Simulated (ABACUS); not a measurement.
Run report: Au, band-structure run

System: Au (Fm-3m, 1 atom in the cell).
Method: Kohn-Sham DFT of a periodic cell, TASK, SG15 ONCV 1.2 PBE, no spin polarisation (ABACUS 3.10.1).

The structure derives from an entry of the Crystallography Open Database. It belongs to a series of runs on one base structure; here: bands on the converged density.

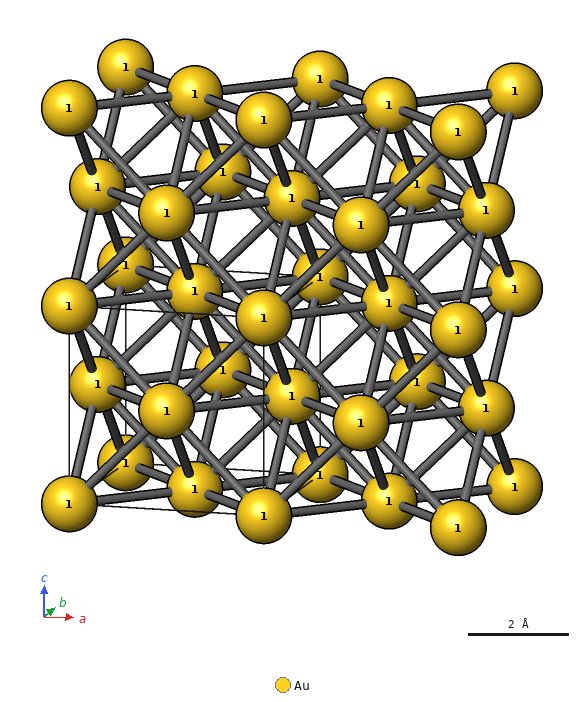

The structure (ball-and-stick view of the cell 4 times as large as that of the calculation, set on its symmetry axes, repeated 2 × 1 × 2, seen slightly off an axis; atoms are numbered from 1 in the order of the input).

**Input file**
```
INPUT_PARAMETERS
suffix              Au
calculation         nscf
basis_type          pw
pseudo_dir          ./
symmetry            -1
dft_functional      MGGA_X_TASK+LDA_C_PW
ecutwfc             88.0
pseudo_rcut         10
nspin               1
nbands              20
ks_solver           dav
smearing_method     fd
smearing_sigma      0.00367493
scf_thr             1e-08
scf_nmax            100
mixing_type         broyden
mixing_beta         0.7
mixing_tau          1
init_chg            file
pw_diag_thr         1e-07
out_band            1
kpar                4
```

**File STRU**
```
ATOMIC_SPECIES
Au 196.9666 Au_ONCV_PBE-1.2.upf

LATTICE_CONSTANT
1.8897261246

LATTICE_VECTORS
0.0000000000 2.0350000000 2.0350000000
2.0350000000 0.0000000000 2.0350000000
2.0350000000 2.0350000000 0.0000000000

ATOMIC_POSITIONS
Direct

Au
0.0
1
0.0000000000 0.0000000000 0.0000000000 1 1 1
```

**File KPT**
```
K_POINTS
12
Line
0.00000000 0.00000000 0.00000000 10 // G
0.50000000 0.00000000 0.50000000 10 // X
0.50000000 0.25000000 0.75000000 10 // W
0.37500000 0.37500000 0.75000000 10 // K
0.00000000 0.00000000 0.00000000 10 // G
0.50000000 0.50000000 0.50000000 10 // L
0.62500000 0.25000000 0.62500000 10 // U
0.50000000 0.25000000 0.75000000 10 // W
0.50000000 0.50000000 0.50000000 10 // L
0.37500000 0.37500000 0.75000000 1 // K
0.62500000 0.25000000 0.62500000 10 // U
0.50000000 0.00000000 0.50000000 1 // X
```

Run on 4 threads of AMD EPYC (Zen 4), 16 GiB of memory available, shared host.

Command:
```bash
OMP_NUM_THREADS=1 mpirun -np 4 abacus > log
```

**Log**
```
ABACUS v3.10.1

               Atomic-orbital Based Ab-initio Computation at UStc

 ------------------------------------------------------------------------------------

 READING GENERAL INFORMATION
                           global_out_dir = OUT.Au/
                           global_in_card = INPUT
                               pseudo_dir = ./
                              orbital_dir =
                                    DSIZE = 4
                                    GSIZE = 1

 READING UNITCELL INFORMATION
                                    ntype = 1
                  lattice constant (Bohr) = 1.88973
              lattice constant (Angstrom) = 1

 READING ATOM TYPE 1
                               atom label = Au
                      L=0, number of zeta = 1
                      L=1, number of zeta = 1
                      L=2, number of zeta = 1
             number of atom for this type = 1

                        TOTAL ATOM NUMBER = 1
DIRECT COORDINATES
    atom                   x                   y                   z     mag                  vx                  vy                  vz
taud_Au1            0.0000000000        0.0000000000        0.0000000000  0.0000        0.0000000000        0.0000000000        0.0000000000

                          Volume (Bohr^3) = 113.742
                             Volume (A^3) = 16.8548

 Lattice vectors: (Cartesian coordinate: in unit of a_0)
                   +0              +2.035              +2.035
               +2.035                  +0              +2.035
               +2.035              +2.035                  +0
 Reciprocal vectors: (Cartesian coordinate: in unit of 2 pi/a_0)
              -0.2457             +0.2457             +0.2457
              +0.2457             -0.2457             +0.2457
              +0.2457             +0.2457             -0.2457
 The esolver type has been set to : ksdft_pw

                PAO radial cut off (Bohr) = 10

 Read in pseudopotential file is Au_ONCV_PBE-1.2.upf
                     pseudopotential type = NC
          exchange-correlation functional = PBE
                 nonlocal core correction = 0
                        valence electrons = 19
                                     lmax = 3
                           number of zeta = 0
                     number of projectors = 8
                           L of projector = 0
                           L of projector = 0
                           L of projector = 1
                           L of projector = 1
                           L of projector = 2
                           L of projector = 2
                           L of projector = 3
                           L of projector = 3
 XC functional updated to : MGGA_X_TASK+LDA_C_PW
          exchange-correlation functional = MGGA_X_TASK+LDA_C_PW
     initial pseudo atomic orbital number = 0

 SETUP THE ELECTRONS NUMBER
            electron number of element Au = 19
      total electron number of element Au = 19
            AUTOSET number of electrons:  = 19
                           occupied bands = 10
                                   NBANDS = 20
                                   NLOCAL = 9

%%%%%%%%%%%%%%%%%%%%%%%%%%%%%%%%%%%%%%%%%%%%%%%%%%%%%%%%%%%%%%%%%%%%%%%%%%%%%%%%%%%%%%%%%%%%%%%%%%%%%%%%%%
 Warning: the number of valence electrons in pseudopotential > 11 for Au: [Xe] 4f14 5d10 6s1
 Pseudopotentials with additional electrons can yield (more) accurate outcomes, but may be less efficient.
 If you're confident that your chosen pseudopotential is appropriate, you can safely ignore this warning.
%%%%%%%%%%%%%%%%%%%%%%%%%%%%%%%%%%%%%%%%%%%%%%%%%%%%%%%%%%%%%%%%%%%%%%%%%%%%%%%%%%%%%%%%%%%%%%%%%%%%%%%%%%

 SETUP THE PLANE WAVE BASIS
 energy cutoff for charge/potential (unit:Ry) = 352
            fft grid for charge/potential = [ 36, 36, 36 ]
                        fft grid division = [ 1, 1, 1 ]
        big fft grid for charge/potential = [ 36, 36, 36 ]
                                     nbxx = 46656
                                     nrxx = 46656

 SETUP PLANE WAVES FOR CHARGE/POTENTIAL
                    number of plane waves = 12627
                         number of sticks = 721

 PARALLEL PW FOR CHARGE/POTENTIAL
     PROC   COLUMNS(POT)             PW
        1            721          12627
 --------------- sum -------------------
        1            721          12627
                            number of |g| = 177
                                  max |g| = 31.6332
                                  min |g| = 0

----------- Double Check Mixing Parameters Begin ------------
mixing_type: broyden
mixing_beta: 0.7
mixing_gg0: 1
mixing_gg0_min: 0.1
mixing_ndim: 8
----------- Double Check Mixing Parameters End ------------

 SETUP K-POINTS
                                    nspin = 1
                                   nkstot = 102
K-POINTS DIRECT COORDINATES
 KPOINTS    DIRECT_X    DIRECT_Y    DIRECT_Z  WEIGHT
       1  0.00000000  0.00000000  0.00000000  1.0000
       2  0.05000000  0.00000000  0.05000000  1.0000
       3  0.10000000  0.00000000  0.10000000  1.0000
       4  0.15000000  0.00000000  0.15000000  1.0000
       5  0.20000000  0.00000000  0.20000000  1.0000
       6  0.25000000  0.00000000  0.25000000  1.0000
       7  0.30000000  0.00000000  0.30000000  1.0000
       8  0.35000000  0.00000000  0.35000000  1.0000
       9  0.40000000  0.00000000  0.40000000  1.0000
      10  0.45000000  0.00000000  0.45000000  1.0000
      11  0.50000000  0.00000000  0.50000000  1.0000
      12  0.50000000  0.02500000  0.52500000  1.0000
      13  0.50000000  0.05000000  0.55000000  1.0000
      14  0.50000000  0.07500000  0.57500000  1.0000
      15  0.50000000  0.10000000  0.60000000  1.0000
      16  0.50000000  0.12500000  0.62500000  1.0000
      17  0.50000000  0.15000000  0.65000000  1.0000
      18  0.50000000  0.17500000  0.67500000  1.0000
      19  0.50000000  0.20000000  0.70000000  1.0000
      20  0.50000000  0.22500000  0.72500000  1.0000
      21  0.50000000  0.25000000  0.75000000  1.0000
      22  0.48750000  0.26250000  0.75000000  1.0000
      23  0.47500000  0.27500000  0.75000000  1.0000
      24  0.46250000  0.28750000  0.75000000  1.0000
      25  0.45000000  0.30000000  0.75000000  1.0000
      26  0.43750000  0.31250000  0.75000000  1.0000
      27  0.42500000  0.32500000  0.75000000  1.0000
      28  0.41250000  0.33750000  0.75000000  1.0000
      29  0.40000000  0.35000000  0.75000000  1.0000
      30  0.38750000  0.36250000  0.75000000  1.0000
[... 72 further k points ...]

           k-point number in this process = 26
       minimum distributed K point number = 25

[... K-POINTS CARTESIAN COORDINATES: 26 rows ...]

[... K-POINTS DIRECT COORDINATES: 26 rows ...]

 SETUP PLANE WAVES FOR WAVE FUNCTIONS
     energy cutoff for wavefunc (unit:Ry) = 88
              fft grid for wave functions = [ 36, 36, 36 ]
                    number of plane waves = 2085
                         number of sticks = 211

 PARALLEL PW FOR WAVE FUNCTIONS
     PROC   COLUMNS(POT)             PW
        1            211           2085
 --------------- sum -------------------
        1            211           2085

 SETUP NONLOCAL PSEUDOPOTENTIALS IN PLANE WAVE BASIS
 Au non-local projectors:
 projector 1 L=0
 projector 2 L=0
 projector 3 L=1
 projector 4 L=1
 projector 5 L=2
 projector 6 L=2
 projector 7 L=3
 projector 8 L=3
      TOTAL NUMBER OF NONLOCAL PROJECTORS = 32

 Init Non-Local PseudoPotential table :
 Init Non-Local-Pseudopotential done.

                                     npwx = 1604

 -------------------------------------------
 NONSELF-CONSISTENT
 -------------------------------------------
                                 init_chg = file
 try to read charge from file
 Read in the charge density: OUT.Au//Au-CHARGE-DENSITY.restart
 try to read kinetic energy density from file
 Read in the kinetic energy density: OUT.Au//Au-TAU-DENSITY.restart

 PW ALGORITHM --------------- ION=   1  ELEC=   1--------------------------------
 k(1/102) Iter steps (avg)=21 threshold=1e-07
 k(2/102) Iter steps (avg)=15 threshold=1e-07
 k(3/102) Iter steps (avg)=18 threshold=1e-07
 k(4/102) Iter steps (avg)=27 threshold=1e-07
 k(5/102) Iter steps (avg)=17 threshold=1e-07
 k(6/102) Iter steps (avg)=17 threshold=1e-07
 k(7/102) Iter steps (avg)=17 threshold=1e-07
 k(8/102) Iter steps (avg)=16 threshold=1e-07
 k(9/102) Iter steps (avg)=15 threshold=1e-07
 k(10/102) Iter steps (avg)=17 threshold=1e-07
 k(11/102) Iter steps (avg)=21 threshold=1e-07
 k(12/102) Iter steps (avg)=20 threshold=1e-07
 k(13/102) Iter steps (avg)=18 threshold=1e-07
 k(14/102) Iter steps (avg)=18 threshold=1e-07
 k(15/102) Iter steps (avg)=19 threshold=1e-07
 k(16/102) Iter steps (avg)=18 threshold=1e-07
 k(17/102) Iter steps (avg)=16 threshold=1e-07
 k(18/102) Iter steps (avg)=17 threshold=1e-07
 k(19/102) Iter steps (avg)=15 threshold=1e-07
 k(20/102) Iter steps (avg)=15 threshold=1e-07
 k(21/102) Iter steps (avg)=15 threshold=1e-07
 k(22/102) Iter steps (avg)=17 threshold=1e-07
 k(23/102) Iter steps (avg)=16 threshold=1e-07
 k(24/102) Iter steps (avg)=16 threshold=1e-07
 k(25/102) Iter steps (avg)=17 threshold=1e-07
 k(26/102) Iter steps (avg)=21 threshold=1e-07
[... levels at 26 k points of this process ...]

 Density error is 0.00000000000
                          Error Threshold = 1.00000000000e-07
----------------------------------------------------------
     Energy           Rydberg                 eV
----------------------------------------------------------
 E_KohnSham     -272.2577248834      -3704.2563829304
 E_KS(sigma->0) -272.2576071660      -3704.2547813033
 E_Harris       -272.2577248834      -3704.2563829304
 E_band         -13.5933257400       -184.9466848341
 E_one_elec     -85.0762986433       -1157.5224262992
 E_Hartree      51.0056472039        693.9674321514
 E_xc           -22.9878617320       -312.7659043911
 E_Ewald        -215.1989762772      -2927.9322811373
 E_entropy(-TS) -0.0002354348        -0.0032032541
 E_descf        0.0000000000         0.0000000000
 E_exx          0.0000000000         0.0000000000
 E_Fermi        1.9871161010         27.0361015613
----------------------------------------------------------

 charge density convergence is achieved
 final etot is -3704.2563829 eV
 EFERMI = 27.036101561 eV

 STATE ENERGY(eV) AND OCCUPATIONS    NSPIN == 1
 1/26 kpoint (Cartesian) = 0.0000 0.0000 0.0000 (1591 pws)
       1       -89.2339      0.0196078
       2       -37.1769      0.0196078
       3       -37.1769      0.0196078
       4       -37.1769      0.0196078
       5        11.9330      0.0196078
       6        19.1292      0.0196078
       7        19.1292      0.0196078
       8        19.1292      0.0196078
       9        20.9562      0.0196078
      10        20.9562      0.0196078
      11        41.9784        0.00000
      12        46.5500        0.00000
      13        46.5500        0.00000
      14        46.5500        0.00000
      15        52.8673        0.00000
      16        58.7231        0.00000
      17        58.7231        0.00000
      18        58.7232        0.00000
      19        59.5155        0.00000
      20        59.5155        0.00000

 2/26 kpoint (Cartesian) = 0.0000 0.024570 0.0000 (1579 pws)
       1       -89.2331      0.0196078
       2       -37.1861      0.0196078
       3       -37.1804      0.0196078
       4       -37.1804      0.0196078
       5        12.0799      0.0196078
       6        19.0515      0.0196078
       7        19.1945      0.0196078
       8        19.1945      0.0196078
       9        20.8715      0.0196078
      10        20.9886      0.0196078
      11        42.1618        0.00000
      12        46.0832        0.00000
      13        46.4836        0.00000
      14        46.4836        0.00000
      15        53.7756        0.00000
      16        56.8857        0.00000
      17        56.8857        0.00000
      18        58.1503        0.00000
      19        58.8157        0.00000
      20        61.4975        0.00000

 3/26 kpoint (Cartesian) = 0.0000 0.049140 0.0000 (1571 pws)
       1       -89.2309      0.0196078
       2       -37.2125      0.0196078
       3       -37.1907      0.0196078
       4       -37.1907      0.0196078
       5        12.5136      0.0196078
       6        18.8314      0.0196078
       7        19.3888      0.0196078
       8        19.3888      0.0196078
       9        20.6331      0.0196078
      10        21.0835      0.0196078
      11        42.6902        0.00000
      12        45.2067        0.00000
      13        46.1760        0.00000
      14        46.1760        0.00000
      15        54.8773        0.00000
      16        55.1690        0.00000
      17        55.1690        0.00000
      18        56.2673        0.00000
      19        59.0978        0.00000
      20        63.7296        0.00000

 4/26 kpoint (Cartesian) = 0.0000 0.073710 0.0000 (1575 pws)
       1       -89.2274      0.0196078
       2       -37.2534      0.0196078
       3       -37.2066      0.0196078
       4       -37.2066      0.0196078
       5        13.2085      0.0196078
       6        18.5031      0.0196078
       7        19.7067      0.0196078
       8        19.7067      0.0196078
       9        20.2909      0.0196078
      10        21.2336      0.0196078
      11        43.5024        0.00000
      12        44.4672        0.00000
      13        45.3800        0.00000
      14        45.3800        0.00000
      15        51.5288        0.00000
      16        54.2812        0.00000
      17        54.2812        0.00000
      18        59.0336        0.00000
      19        59.5816        0.00000
      20        65.2162        0.00000

 5/26 kpoint (Cartesian) = 0.0000 0.098280 0.0000 (1571 pws)
       1       -89.2229      0.0196078
       2       -37.3044      0.0196078
       3       -37.2267      0.0196078
       4       -37.2267      0.0196078
       5        14.1050      0.0196078
       6        18.1119      0.0196078
       7        19.9418      0.0196078
       8        20.1376      0.0196078
       9        20.1376      0.0196078
      10        21.4269      0.0196078
      11        44.0184        0.00000
      12        44.0184        0.00000
      13        44.0348        0.00000
      14        44.5080        0.00000
      15        47.9275        0.00000
      16        54.3864        0.00000
      17        54.3864        0.00000
      18        60.2872        0.00000
      19        62.3281        0.00000
      20        63.3161        0.00000

 6/26 kpoint (Cartesian) = 0.0000 0.12285 0.0000 (1587 pws)
       1       -89.2180      0.0196078
       2       -37.3602      0.0196078
       3       -37.2488      0.0196078
       4       -37.2488      0.0196078
       5        15.0643      0.0196078
       6        17.7036      0.0196078
       7        19.7684      0.0196078
       8        20.6633      0.0196078
       9        20.6633      0.0196078
      10        21.6471      0.0196078
      11        42.3258        0.00000
      12        42.3258        0.00000
      13        43.9124        0.00000
      14        44.3680        0.00000
      15        45.5985        0.00000
      16        55.3063        0.00000
      17        55.3063        0.00000
      18        61.2375        0.00000
      19        61.5619        0.00000
      20        65.4580        0.00000

[... levels at 20 further k points ...]

 --------------------------------------------
 !FINAL_ETOT_IS -3704.256382930376 eV
 --------------------------------------------

 Output bands in file: OUT.Au/BANDS_1.dat
```

**Standard output**
```
ABACUS v3.10.1

               Atomic-orbital Based Ab-initio Computation at UStc

 dft_functional readin is: MGGA_X_TASK+LDA_C_PW
 dft_functional in pseudopot file is: PBE
 Please make sure this is what you need

%%%%%%%%%%%%%%%%%%%%%%%%%%%%%%%%%%%%%%%%%%%%%%%%%%%%%%%%%%%%%%%%%%%%%%%%%%%%%%%%%%%%%%%%%%%%%%%%%%%%%%%%%
 Warning: the number of valence electrons in pseudopotential > 11 for Au: [Xe] 4f14 5d10 6s1
 Pseudopotentials with additional electrons can yield (more) accurate outcomes, but may be less efficient.
 If you're confident that your chosen pseudopotential is appropriate, you can safely ignore this warning.
%%%%%%%%%%%%%%%%%%%%%%%%%%%%%%%%%%%%%%%%%%%%%%%%%%%%%%%%%%%%%%%%%%%%%%%%%%%%%%%%%%%%%%%%%%%%%%%%%%%%%%%%%

 UNIFORM GRID DIM        : 36 * 36 * 36
 UNIFORM GRID DIM(BIG)   : 36 * 36 * 36
func,idMGGA_X_TASK 707
func,idLDA_C_PW 12
 ---------------------------------------------------------
 ---------------------------------------------------------
 SPIN    KPOINTS         PROCESSORS  THREADS
 1       102             4           4
 ---------------------------------------------------------
 Use plane wave basis
 ---------------------------------------------------------
 ELEMENT NATOM       XC
 Au      1
 ---------------------------------------------------------
 Initial plane wave basis and FFT box
 ---------------------------------------------------------
 -------------------------------------------
 NONSELF-CONSISTENT :
 -------------------------------------------
 START CHARGE      : file
 ITER       ETOT/eV          EDIFF/eV         DRHO         DKIN     TIME/s
 DA1     -3.70425638e+03   0.00000000e+00   0.0000e+00   0.0000e+00  15.36
```

**Summary**

```tsv
quantity	value
outcome	converged
space group (tolerance 0.01 Å)	Fm-3m (225)
electrons treated	19
Fermi energy of the self-consistent step	23.928 eV
wall time	16 s (CPU time 63 s)
peak memory	0.36 GiB
```

**Notes**

Spin–orbit coupling is left out, which matters for Au.
